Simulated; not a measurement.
**CrPdO2: which magnetic order is lowest**

Aim: find out whether CrPdO2 carries moments, and which collinear order costs least.

Main program and level: unnamed code; PBEsol; plane-wave spin-polarised DFT, collinear, default PAW files, self-consistent single point.

**What experiment says.**

“Magnetic structure of the conductive triangular-lattice antiferromagnet PdCrO2” (2014, arxiv:1403.2804) reports for PdCrO2, delafossite, by single-crystal neutron diffraction, magnetic refinement (NaCl-flux-grown single crystal, zero field, 2 K): moment (ordered moment per Cr, 120-degree structure models (3) and (4)) 2.2 μB [model-dependent refined moment; no uncertainty given; coplanar and non-coplanar models …].

This is a report of a sequence of runs, with most program output left out.

In doubt: couplings from runs with rigid moments are approximate, which bears on exchange couplings and what follows from them.

### Step 1. Set-up

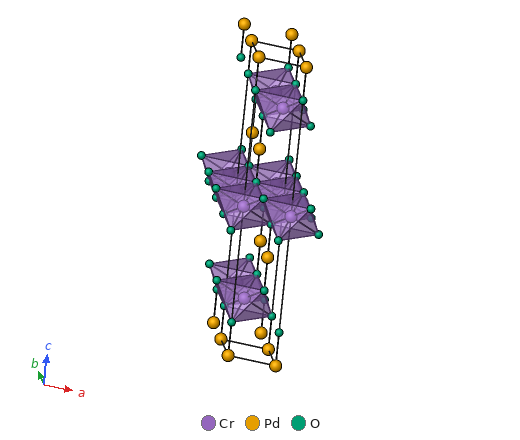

Start, viewed slightly off an axis; chromium purple, palladium orange, oxygen teal. 1×2×1 cells are drawn. This picture shows the conventional cell, with its axes. Some periodic images of atoms are drawn too.

### Step 2. Order 1, typed as ferro +

The first start has every moment pointing the same way.

Contents of input.yaml:

```yaml
crystal:
  lattice:
    - [1.4720562901, 0.8498920953, 6.0193976397]
    - [-1.4720562901, 0.8498920953, 6.0193976397]
    - [0.0, -1.6997841907, 6.0193976397]
  atoms:
    - { symbol: Cr, position: [0.5, 0.5, 0.5], spin: 3.0 }
    - { symbol: Pd, position: [0.0, 0.0, 0.0] }
    - { symbol: O, position: [0.88867409, 0.88867409, 0.88867409] }
    - { symbol: O, position: [0.11132591, 0.11132591, 0.11132591] }
magnetization:
  spin_polarized: true
kpoints:
  mp_grid: { grid: [10, 10, 10] }
hamiltonian:
  xc: pbesol
scf:
  occupations: { method: fermi_dirac, width: 0.1 }
  lower_state_search: "off"
checkpoint:
  write: ground.run
  compress: false
  write_wavefunctions: false
  write_every: 100000
output:
  write_density: true
  write_potential: true
  elf: true
  volumetric_format: npy
```

Launch:

```console
$ dft run input.yaml --threads 2 --pin off --max-ram 5120MiB --backend cpu --events-out ev --progress --plain --runs-dir out
```

Wall time 11 s (2 threads of Arm Neoverse V2, shared host); peak memory 0.47 GiB; 21 s of CPU time.

Site moment by atom:

```csv
atom,site moment (μB)
Cr1,2.27
Pd2,-0.02
O3,0.00
O4,0.00
```

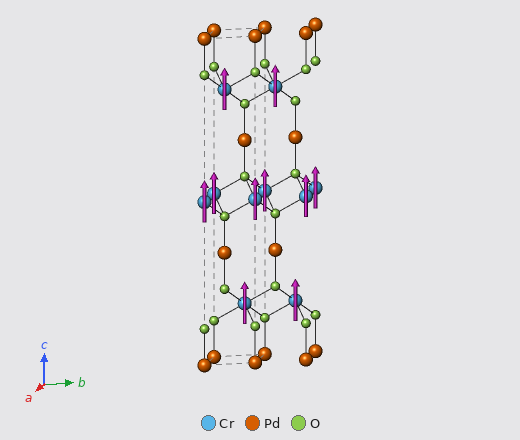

Site moment as arrows, the longest 2.27 μB. Up and down stand for the sign. Arrows give size and sign along the axis of quantisation, drawn up and down the page. 1×2×1 conventional cells are drawn. Some periodic images of atoms are drawn too.

The run ends ferromagnetic, with moments up to 2.27 μB.

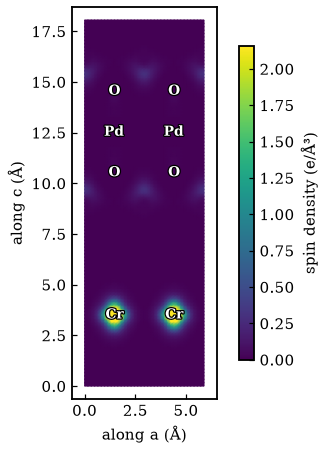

Spin density in the ac plane of the conventional cell at fractional y = 0.000, with atoms of Cr and Pd and O within 0.2 Å of it. The map starts off the cell's origin, so that atoms lie inside it.

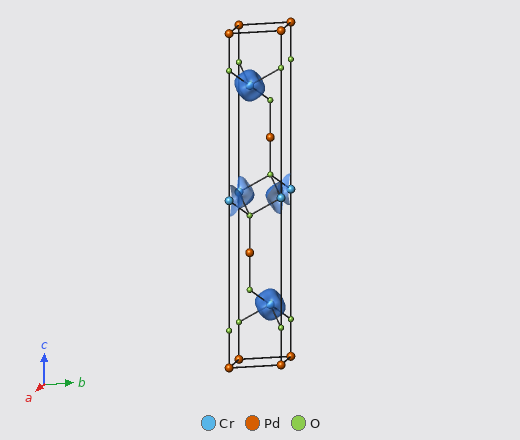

Surface of spin density = 0.35 e/Å³, which holds about 70 % of the integral of its size.

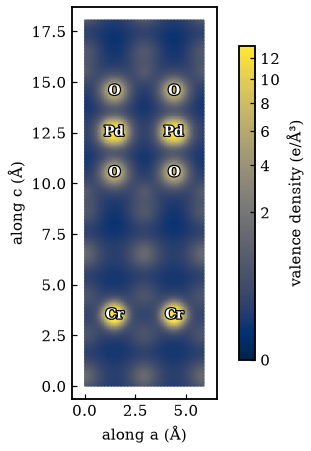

Valence density in the ac plane of the conventional cell at fractional y = 0.000, with atoms of Cr and Pd and O within 0.2 Å of it. It is the smooth field of the valence electrons, not physical close to the nuclei. The map starts off the cell's origin, so that atoms lie inside it. The colour scale is stretched toward low values.

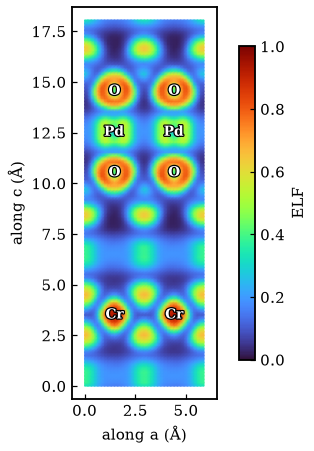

ELF in the ac plane of the conventional cell at fractional y = 0.000, with atoms of Cr and Pd and O within 0.2 Å of it. It is the smooth field of the valence electrons, not physical close to the nuclei. The map starts off the cell's origin, so that atoms lie inside it.

### Step 3. Run 2 (antiferro q=(1/2,1/2,1/2) +−)

Wavevectors q are in fractions of the reciprocal vectors of the first cell as typed.

Opposed moments come next; the k mesh has the same density, so that energies compare.

This order needs a doubled cell of 8 atoms.

input.yaml, the sections that differ from step 2:

```yaml
crystal:
  lattice:
    - [2.9441125802, 1.6997841906, 12.0387952794]
    - [0.0, 1.6997841906, 12.0387952794]
    - [1.4720562901, -0.8498920954, 12.0387952794]
  atoms:
    - { symbol: Cr, position: [0.75, 0.5, 0.5], spin: 3.0 }
    - { symbol: Cr, position: [0.25, 0.5, 0.5], spin: -3.0 }
    - { symbol: Pd, position: [0.0, 0.0, 0.0] }
    - { symbol: Pd, position: [0.5, 0.0, 0.0] }
    - { symbol: O, position: [0.555662955, 0.88867409, 0.88867409] }
    - { symbol: O, position: [0.055662955, 0.88867409, 0.88867409] }
    - { symbol: O, position: [0.944337045, 0.11132591, 0.11132591] }
    - { symbol: O, position: [0.444337045, 0.11132591, 0.11132591] }
kpoints:
  mp_grid: { grid: [5, 10, 10] }
# magnetization, hamiltonian, scf, checkpoint: as in step 2
# output: removed
```

The job ended after 7.8 s (2 threads; peak memory 0.61 GiB; 15 s of CPU time).

Site moment by atom:

```csv
atom,site moment (μB)
Cr1,2.26
Cr2,-2.26
Pd3,0.00
Pd4,0.00
O5,0.01
O6,-0.01
O7,0.01
O8,-0.01
```

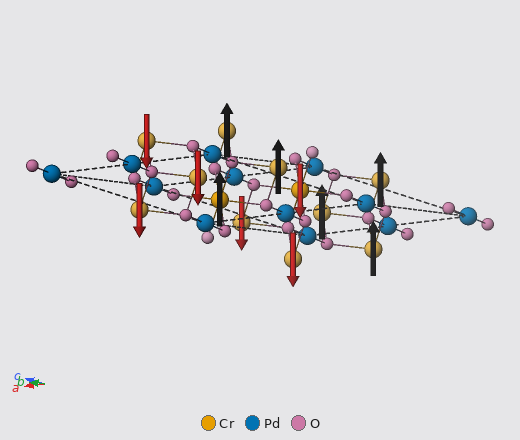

Site moment as arrows, the longest 2.26 μB. Up and down stand for the sign. Arrows give size and sign along the axis of quantisation, drawn up and down the page. The two directions have two colours. Some periodic images of atoms are drawn too.

The run ends antiferromagnetic, with moments up to 2.26 μB, 2.36 meV an atom below the first run in free energy.

### Step 4. Run 3 (antiferro q=(0,1/2,1/2) +−)

The density is converged from the given moments; the state reached depends on that start.

This order needs a doubled cell of 8 atoms.

This run holds the same structure in another cell (a 12.510 → 6.255 Å, b 12.158 → 12.510 Å, α 13.9 → 13.6°, β 13.6 → 23.8°, γ 13.6 → 27.2°).

input.yaml, the sections that differ from step 3:

```yaml
crystal:
  lattice:
    - [1.4720562901, 0.8498920953, 6.0193976397]
    - [-2.9441125802, 1.6997841906, 12.0387952794]
    - [-1.4720562901, -0.8498920954, 12.0387952794]
  atoms:
    - { symbol: Cr, position: [0.5, 0.0, 0.5], spin: 3.0 }
    - { symbol: Cr, position: [0.5, 0.5, 0.5], spin: -3.0 }
    - { symbol: Pd, position: [0.0, 0.0, 0.0] }
    - { symbol: Pd, position: [0.0, 0.5, 0.0] }
    - { symbol: O, position: [0.88867409, 0.0, 0.88867409] }
    - { symbol: O, position: [0.88867409, 0.5, 0.88867409] }
    - { symbol: O, position: [0.11132591, 0.0, 0.11132591] }
    - { symbol: O, position: [0.11132591, 0.5, 0.11132591] }
kpoints:
  mp_grid: { grid: [10, 5, 10] }
# magnetization, hamiltonian, scf, checkpoint: as in step 3
```

Wall time 22 s (2 threads); peak memory 1 GiB; 43 s of CPU time.

Site moment by atom:

```csv
atom,site moment (μB)
Cr1,2.21
Cr2,-2.21
Pd3,-0.02
Pd4,0.02
O5,0.00
O6,0.00
O7,0.00
O8,0.00
```

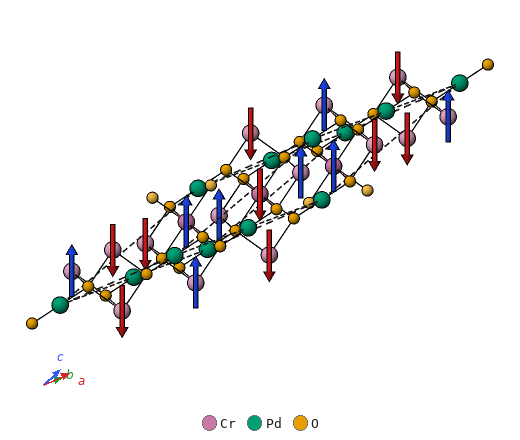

Site moment as arrows, the longest 2.21 μB. Up and down stand for the sign. Arrows give size and sign along the axis of quantisation, drawn up and down the page. The two directions have two colours. Some periodic images of atoms are drawn too.

The run ends antiferromagnetic, with moments up to 2.21 μB, 9.90 meV an atom below the first run in free energy.

### Step 5. Run 4 (antiferro q=(0,0,1/2) +−)

A self-consistent run from these starting moments shows which magnetic state they lead to.

This order needs a doubled cell of 8 atoms.

This run holds the same structure in another cell (b 12.510 → 6.255 Å, c 12.158 → 12.510 Å, α 13.6 → 27.2°, β 23.8 → 27.2°).

input.yaml, the sections that differ from step 4:

```yaml
crystal:
  lattice:
    - [1.4720562901, 0.8498920953, 6.0193976397]
    - [-1.4720562901, 0.8498920953, 6.0193976397]
    - [0.0, -3.3995683814, 12.0387952794]
  atoms:
    - { symbol: Cr, position: [0.5, 0.5, 0.25], spin: 3.0 }
    - { symbol: Cr, position: [0.5, 0.5, 0.75], spin: -3.0 }
    - { symbol: Pd, position: [0.0, 0.0, 0.0] }
    - { symbol: Pd, position: [0.0, 0.0, 0.5] }
    - { symbol: O, position: [0.88867409, 0.88867409, 0.444337045] }
    - { symbol: O, position: [0.88867409, 0.88867409, 0.944337045] }
    - { symbol: O, position: [0.11132591, 0.11132591, 0.055662955] }
    - { symbol: O, position: [0.11132591, 0.11132591, 0.555662955] }
kpoints:
  mp_grid: { grid: [10, 10, 5] }
# magnetization, hamiltonian, scf, checkpoint: as in step 4
```

Run time: 18 s. Hardware: 2 threads; peak memory 0.97 GiB; 36 s of CPU time.

The run ends antiferromagnetic, with moments up to 2.20 μB, 11.5 meV an atom below the first run in free energy.

### Step 6. Ranking

Lowest of the starts tried; no proof of the ground state. Ranking, by row:

```csv
typed order,final state,order kept,energy over the lowest (meV an atom),energy (meV a magnetic atom),largest moment (μB),net moment (μB a cell),atoms
"antiferro q=(0,0,1/2) +-",antiferromagnetic,yes,0,0,2.205,0,8
"antiferro q=(0,1/2,1/2) +-",antiferromagnetic,yes,1.621,6.483,2.209,0,8
"antiferro q=(1/2,1/2,1/2) +-",antiferromagnetic,yes,9.158,36.63,2.264,0,8
ferro +,ferromagnetic,yes,11.52,46.09,2.274,2.766,4
```

### Step 7. Against a Heisenberg model

Couplings from a run on the lowest state (rigid moments), the nearest shells, then any above a tenth of the largest J:

```csv
pair,distance (Å),mean J (meV),range within the shell (meV)
Cr–Cr,2.94,-3.56,0.015
Cr–Cr,5.10,-0.0501,0.13
Cr–Cr,5.89,-0.0800,0.081
Cr–Cr,6.25,0.0555,0.14
Cr–Cr,6.91,-0.561,0.14
Cr–Cr,7.51,0.0382,0.089
Cr–Cr,7.79,0.0129,0.059
Cr–Cr,8.59,-0.0906,0
```

With E = −Σ J e·e over ordered pairs, summed pair by pair out to 11.78 Å, the orders cost (meV a magnetic atom):

```csv
typed order,self-consistent,from the couplings
"antiferro q=(0,0,1/2) +-",0.0,0.0
"antiferro q=(0,1/2,1/2) +-",6.5,6.4
"antiferro q=(1/2,1/2,1/2) +-",36.6,28.1
ferro +,46.1,35.0
```

### Step 8. Outcome

```
lowest state found                : antiferromagnetic (typed antiferro q=(0,0,1/2) +−)
largest site moment in that state : 2.20 μB
net moment a cell in that state   : 0 μB
next state                        : antiferromagnetic, 6.48 meV a magnetic atom higher
```

In words: Of the runs that finished, the antiferromagnetic state from the start «antiferro q=(0,0,1/2) +−» lies lowest, with moments up to 2.20 μB, 6.5 meV a magnetic atom below the next, another antiferromagnetic state. The moments on Cr change by no more than 4 % between the orders, so they keep their size. A coupling run on the lowest state with moments reads a negative rotation (-2.3 meV a cell at q = (0.30, -0.30, 0.00) of its cell, a point of a coarse mesh), so another order, collinear or not, may lie lower; for orders in the ranking the self-consistent energies outweigh this reading. The couplings rank the orders as the self-consistent runs do; the largest miss is 11.1 meV, on an order at 46.1 meV. These are free energies at a smearing of 0.1 eV; extrapolated to zero width the step to the next state is 7.60 meV a magnetic atom.

Caveats: Only free energies at a smearing of 0.1 eV are compared; with states at the Fermi level the differences shift at zero width. Only 4 distinct collinear end states were compared; further patterns, canted and longer-period orders are not in the ranking. Computed site moments are spin alone, inside a sphere; measured ones hold the orbital part as well. The cell is a computed entry of a database, at its computed volume; whether it is the phase that this substance takes at low temperature was not checked, so the results belong to this structure alone. The program's own search for lower states was off in the run that this rests on. This state has no gap, for one spin at least. Whether the real crystal is a metal was not checked: correlation or a distortion that this level or cell lacks can open a gap in such compounds.

Calculation against experiment:

```
        quantity  measured         PBEsol
moment (Cr) (μB)       2.2  2.20 (+0.2 %)
```

Measured values from arxiv:1403.2804 (2014).

Verdict: The moment is off by +0.2 %. No cell relaxation is part of this session.

[Logs and program files are shortened in this print: banners, set-up blocks, solver, clock and traceback lines can be left out without a mark of their own.]

[Logs are printed without paths, hosts, clocks, repeated set-up lines and the standing remarks that a program may print on its own settings, such as how far it seeks lower states.]

[Hosts, paths, dates, database ids (printed as entryN), source tags and the programs' standing remarks are cut or masked in the printed files.]

[Where a cell is said to come from a database of computed structures, the database is the Materials Project.]
